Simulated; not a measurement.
# Al₂Pt: a line through an energy map, part 2 of 2

One line of a two-coordinate grid on Al2Pt (Fm-3m, No. 225; 9 atoms in the cell): slide along a2 is varied, at slide along a1 = 0.083.

DFT PBEsol, scalar-relativistic, plane waves, PAW. Earlier steps stand in the parts before.

## (9) Changed: mp_grid.grid [7, 7, 3], hubbard.sites [{species: Pt, l: d, u_eff: 6.0}], hubbard.double_counting amf

Input file input.yaml:

```yaml
crystal:
  lattice:
    - [2.9482572969, -2.9482572969, 0.0]
    - [2.9482572969, 0.0, -2.9482572969]
    - [7.3706432422, 5.6508264856, 4.6680740533]
  atoms:
    - { symbol: Al, position: [0.6319430556, 0.4930486111, 0.4166833333] }
    - { symbol: Al, position: [0.9930541667, -0.0347291667, 0.08335] }
    - { symbol: Al, position: [0.2708319444, 0.0208263889, 0.7500166667] }
    - { symbol: Al, position: [0.5902763889, 0.2847152778, 0.9166833333] }
    - { symbol: Al, position: [0.9513875, -0.2430625, 0.58335] }
    - { symbol: Al, position: [0.3124986111, 0.2291597222, 0.2500166667] }
    - { symbol: Pt, position: [0.2916652778, 0.1249930556, 0.5000166667] }
    - { symbol: Pt, position: [0.6527763889, 0.5972152778, 0.1666833333] }
    - { symbol: Pt, position: [0.9305541667, -0.3472291667, 0.83335] }
basis:
  ecutwfc: 420
kpoints:
  mp_grid: { grid: [7, 7, 3] }
hamiltonian:
  xc: pbesol
  hubbard: { sites: [{ species: Pt, l: d, u_eff: 6.0 }], double_counting: amf }
scf:
  occupations: { method: gaussian, width: 0.15 }
output:
  forces: true
  eigenvalues: true
  stress: true
```

The run is started by

```bash
$ dft run input.yaml --threads 2 --pin off --max-ram 4096MiB --backend cpu --events-out ev --progress --plain --runs-dir out
```

Log:

```text
Warning: RAYON_NUM_THREADS=2 ignored (pool sized by the plan → 2); use --threads N
Al: projections on atomic orbitals take those of the free atom [Ne] 3s2 3p1, of charge +0.00 (hamiltonian.pseudopotentials.projection_atoms); the dataset's partial waves leave at most 3.3e-8 of an orbital's norm unspanned inside its sphere
Pt: projections on atomic orbitals take those of the free atom [Kr 4d10 4f14] 5s2 5p6 5d9 6s1, of charge +0.00 (hamiltonian.pseudopotentials.projection_atoms); the dataset's partial waves leave at most 9.1e-5 of an orbital's norm unspanned inside its sphere
Engine: dft, x86_64-unknown-linux-gnu
Pseudopotentials: kind: paw
Pseudopotential: Al, paw, valence charge 3, recommended cutoff 420 eV (normal), Al.paw
Pseudopotential: Pt, paw, valence charge 18, recommended cutoff 420 eV (normal), Pt.paw
Functional definition: PBEsol
  exchange = pbesol_x
  correlation = pbesol_c
Crystal: 9 atoms, lattice volume = 153.761 Å³
Basis set: ecut = 420 eV, 2971 PW (Γ), exchange–correlation on 60×60×144 points (8 copies of the dense FFT grid, shifted against one another)
Bands: 45, of which v1, the nominal top of the filled ones, is band 36 counted from 1 (35 counted from 0)
Symmetry: 2 space group operations
Space group: P-1 (ITA 2), of the structure as read, at distance tolerance 5.4e-5 Å
k-points: 74 of 147
Non-local potential: Al, projectors of the file, l = 0: 2, l = 1: 2, l = 2: 1
Non-local potential: Pt, projectors of the file, l = 0: 3, l = 1: 2, l = 2: 2, l = 3: 1
PAW form: soft (Blöchl's): semilocal exchange-correlation on the pseudo side does not see the compensation charge
PAW frozen core: Al, regenerated for the run's functional, and the local potential with it (the file was generated under x = pbe(κ = 0.804, μ = 0.2195149727645171), c = pbe(β = 0.06672455060314922))
PAW frozen core: Pt, regenerated for the run's functional, and the local potential with it (the file was generated under x = pbe(κ = 0.804, μ = 0.2195149727645171), c = pbe(β = 0.06672455060314922))
PAW one-centre angular grid: Al, 110 points (default); XC on 64 Gauss nodes
PAW one-centre angular grid: Pt, 590 points (default); XC on 64 Gauss nodes
Initial density: superposition of atomic densities (chi_scale 0.1, normalization cell, long waves of neutral atoms under a Hubbard term (reshape's long-wave potential 0.00 eV rms, cloud 2.57 Å wide))
Initial wavefunctions: pseudopotential atomic-orbital guess
Functional: x = pbesol(κ = 0.804, μ = 0.12345679012345678), c = pbesol(β = 0.046)
SCF iter   1: F=—  HF=-40309.249553 eV  |F-HF|=—  |Δ(HF+E_count)|=         —  Δρ=9.82e-2  dr2=1.95e1  ethr=3.10e-3  ⟨swp⟩=7.7  Hψ=14246  notcnv=0
preconditioner: auto → Kerker (q_TF=auto, 2.404 Å⁻¹)  [metal: Δε(μ)=0.005 eV  Ē_g=6.922 eV  σ=0.150 eV  W_gap=0.02  n_scr=40 (ndim 8)  ℏωp=20.7 eV  f_vac=0.000  D(μ)=3.98/eV (n_scr^D=32)]
SCF iter   2: F=—  HF=-40305.286583 eV  |F-HF|=—  |Δ(HF+E_count)|=    3.96e0  Δρ=2.47e-2  dr2=6.26e-1  ethr=3.10e-3  ⟨swp⟩=3.0  Hψ=7263  notcnv=0  defer=187
SCF iter   3: F=—  HF=-40305.270584 eV  |F-HF|=—  |Δ(HF+E_count)|=   1.60e-2  Δρ=1.48e-2  dr2=2.68e-1  ethr=8.70e-4  ⟨swp⟩=1.0  Hψ=3913  notcnv=0  defer=187
SCF iter   4: F=—  HF=-40305.232460 eV  |F-HF|=—  |Δ(HF+E_count)|=   3.81e-2  Δρ=2.98e-3  dr2=1.76e-2  ethr=3.73e-4  ⟨swp⟩=2.1  Hψ=4914  notcnv=0  defer=187
SCF iter   5: F=—  HF=-40305.229916 eV  |F-HF|=—  |Δ(HF+E_count)|=   2.54e-3  Δρ=1.33e-3  dr2=3.64e-3  ethr=2.45e-5  ⟨swp⟩=2.4  Hψ=5382  notcnv=0  defer=187
SCF iter   6: F=—  HF=-40305.229609 eV  |F-HF|=—  |Δ(HF+E_count)|=   3.07e-4  Δρ=2.62e-4  dr2=2.23e-4  ethr=5.06e-6  ⟨swp⟩=2.6  Hψ=5228  notcnv=0  defer=187
SCF iter   7: F=—  HF=-40305.229651 eV  |F-HF|=—  |Δ(HF+E_count)|=   4.21e-5  Δρ=1.05e-4  dr2=3.78e-5  ethr=3.10e-7  ⟨swp⟩=2.4  Hψ=4771  notcnv=0  defer=187
SCF iter   8: F=—  HF=-40305.229654 eV  |F-HF|=—  |Δ(HF+E_count)|=   2.48e-6  Δρ=2.45e-5  dr2=2.68e-6  ethr=5.26e-8  ⟨swp⟩=2.0  Hψ=4781  notcnv=0  defer=195
SCF iter   9: F=—  HF=-40305.229653 eV  |F-HF|=—  |Δ(HF+E_count)|=   2.47e-7  Δρ=6.75e-6  dr2=1.81e-7  ethr=3.73e-9  ⟨swp⟩=2.0  Hψ=4390  notcnv=0  defer=195
SCF iter  10: F=-40305.229653 eV  HF=-40305.229653 eV  |F-HF|=1.40e-8  |Δ(HF+E_count)|=   1.35e-8  Δρ=1.97e-6  dr2=1.78e-8  ethr=1.39e-10  ⟨swp⟩=12.2  Hψ=14338  notcnv=0
SCF 1 converged in 10 iterations: F = -40305.229653 eV  dr2 = 1.78e-8
SCF converged after 10 iterations
Free energy (F): -40305.229653 eV
Harris-Foulkes:  -40305.229653 eV  (|F-HF|=1.40e-8)
Internal energy: -40305.193070 eV  (E = F + TS)
E sigma→0 (E₀):  -40305.211362 eV
Entropy (-TS):   -0.036584 eV (-4.065 meV/atom)
Fermi energy:    11.441147 eV
--- Per-component energies (eV) ---
  E_band       = -930.200055
  E_kinetic    = 2061.041530
  E_local      = -8064.779365  (includes V_loc(G=0)·N_el)
  E_nonlocal   = 664.700522
  E_hartree    = 3198.495615
  E_xc         = -1022.730292
  E_vxc        = -1089.183016  (∫ρ·V_xc dr)
  E_hubbard    = -0.079700  (on-site DFT+U / exact-exchange correction)
  E_vhub       = -0.159402  (the Hubbard potential's part of the band-sum identity)
  E_paw        = -30678.296459  (= ΣΔE_a)
  E_vpaw       = -898.809026  (= ΣTr[D̂ρ^β])
  E_aug_tail   = 0.000529  (compensation charges beyond the density's cutoff)
  E_ewald      = -6464.521229
  E_core_change = 0.975778  (= ΣΔE_core)
  E_smearing   = -0.036584  (= −TS)
  E_closure    = 0.000000  (closes the sum)
  Σ components = -40305.229653   (vs F -40305.229653, Δ=0.00e0)
DFT+U double counting: amf (around mean field; hamiltonian.hubbard.double_counting)
--- Forces (eV/Å), atoms counted from 1 ---
  atom   1  Al    -0.17438069    -0.13628483    -0.17380586
  atom   2  Al     1.86278616    -0.66503247     2.32891589
  atom   3  Al    -0.05495418    -0.03836390    -0.07923527
  atom   4  Al    -1.86278616     0.66503247    -2.32891589
  atom   5  Al     0.17438069     0.13628483     0.17380586
  atom   6  Al     0.05495418     0.03836390     0.07923527
  atom   7  Pt     0.00000000     0.00000000     0.00000000
  atom   8  Pt    -0.62758969    -0.35215594    -0.50024319
  atom   9  Pt     0.62758969     0.35215594     0.50024319
  max |Σ_I F_I| component: 1.11e-16 eV/Å
--- Stress (GPa, compression-positive) ---
       -0.052874      -2.734994       2.334066
       -2.734992      -1.372114      -2.426010
        2.334067      -2.426012       1.543699
  P = ⅓ Tr σ = 0.0396 GPa (0.396 kbar)
--- Band table (eV; the first three rows and the last of 74) ---
  k-point 0: bands = ["-87.5167", "-87.4240", "-87.4239", "-41.7123", "-41.7087", "-41.7069", "-41.6614", "-41.6610", "-41.6327", "-41.6326", "-41.5645", "-41.5583", "1.1070", "2.4753", "2.5328", "5.8065", "5.8995", "6.4768", "6.5710", "6.6389", "6.6417", "6.6549", "6.6797", "6.7899", "7.5032", "7.5110", "7.5550", "7.6327", "7.8721", "8.0088", "8.8431", "9.8518", "12.4533", "12.9564", "13.2680", "14.0297", "14.2774", "14.3780", "14.6845", "14.7984", "14.9735", "15.3207", "15.5197", "16.2824", "16.4448"]
  k-point 1: bands = ["-87.5167", "-87.4240", "-87.4239", "-41.7123", "-41.7087", "-41.7069", "-41.6614", "-41.6610", "-41.6327", "-41.6326", "-41.5645", "-41.5583", "1.2683", "1.7673", "3.2905", "5.2757", "6.2402", "6.4958", "6.5275", "6.5842", "6.6436", "6.6711", "6.6937", "6.7545", "7.4793", "7.5180", "7.6391", "7.6895", "7.8315", "7.9043", "8.4474", "10.9189", "12.7139", "12.7810", "13.0101", "13.5047", "13.8347", "14.1150", "14.4204", "15.0101", "15.0826", "15.3549", "15.6453", "16.3218", "16.5051"]
  k-point 2: bands = ["-87.5167", "-87.4240", "-87.4239", "-41.7125", "-41.7086", "-41.7071", "-41.6618", "-41.6612", "-41.6329", "-41.6327", "-41.5644", "-41.5583", "1.3677", "2.6003", "2.9053", "5.6802", "5.9359", "6.3531", "6.5650", "6.6293", "6.6800", "6.7871", "6.7969", "6.8594", "7.3479", "7.4087", "7.6374", "7.6826", "7.8561", "8.0022", "8.7863", "9.9802", "11.2402", "12.1092", "12.2628", "12.8399", "13.0156", "13.7578", "14.5571", "14.8066", "14.9527", "15.4030", "15.5909", "15.9236", "16.7214"]
  k-point 73: bands = ["-87.5167", "-87.4240", "-87.4239", "-41.7141", "-41.7086", "-41.7075", "-41.6622", "-41.6617", "-41.6346", "-41.6344", "-41.5642", "-41.5582", "3.6539", "4.1279", "4.8343", "5.2351", "5.3671", "5.7184", "5.9287", "6.4591", "6.7331", "6.9358", "7.1547", "7.2591", "7.6186", "7.6497", "7.6615", "7.7810", "7.8438", "7.8851", "8.0996", "8.3066", "8.5366", "9.2825", "9.9025", "10.2719", "10.9181", "11.3785", "12.9025", "13.4354", "14.5829", "15.4148", "15.6114", "16.4493", "16.8541"]
Occupation matrices written to <dir>
```

Run time: 7 s. Hardware: 2 threads of AMD EPYC 9R45 (Zen 5), shared host; peak memory 1 GiB.

```csv
run,ending,energy change,pressure (GPa),gap (eV),force (eV/Å),cycles,time
step 8,converged,0,-0.1,0.00,3.07,8,15 s
variant,converged,-7.4 meV/atom (U changed: no physical gain or loss),0.0,0.00,3.06,10,7 s
```

Changing the k-point mesh and Hubbard U moves the energy by -7.4 meV/atom. The U term adds an energy of its own, so the shift says nothing about which run is better. Cost: 10 SCF cycles against 8, 7 s against 15 s.

## (10) The line in numbers

The summary covers parts 1 to 2.

| slide along a2 | step | energy (meV/Å²) | slope (meV/Å² per unit fraction) | pressure (GPa) | largest force on an atom (eV/Å) |
| --- | --- | --- | --- | --- | --- |
| 0.000 | – | 6 | 28 | −0.01 | 0.44 |
| 0.083 | 3 | 11 | 110 | −0.27 | 0.37 |
| 0.167 | 4 | 25 | 232 | −0.52 | 0.81 |
| 0.250 | 5 | 49 | 323 | −0.54 | 1.65 |
| 0.333 | 7 | 75 | 289 | −0.33 | 2.52 |
| 0.417 | 8 | 93 | 119 | −0.10 | 3.07 |
| 0.500 | – | 93 | −119 | −0.10 | 3.07 |
| 0.583 | – | 75 | −289 | −0.33 | 2.52 |
| 0.667 | – | 49 | −323 | −0.54 | 1.65 |
| 0.750 | – | 25 | −232 | −0.52 | 0.81 |
| 0.833 | – | 11 | −110 | −0.27 | 0.37 |
| 0.917 | – | 6 | −28 | −0.01 | 0.44 |

Energies count from the perfect crystal. Rows without a step come from runs not printed here or follow by symmetry. Slopes come from the forces (and the stress, where the cell changes), not from differences of energies.

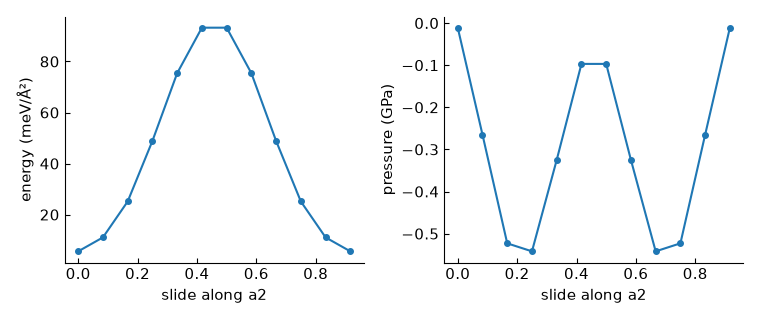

Energy and pressure along the line.

```csv
run,outcome
"step 6, run with ecutwfc 29.4 Ry (against step 5)",+0.6 meV/atom
"step 9, run with mp_grid.grid [7, 7, 3], hubbard.sites [{species: Pt, l: d, u_eff: 6.0}], hubbard.double_counting amf (against step 8)",-7.4 meV/atom
```

**Reading.** Along the line the energy is lowest at 0.000, 6 meV/Å² from the zero. The highest point computed, at 0.417, lies 88 meV/Å² above the lowest. This is one cut through a surface in two coordinates; the map's lowest point lies off it. With the other coordinates free, the energies away from the reference would be the same or lower. The runs treat Pt without spin-orbit coupling.
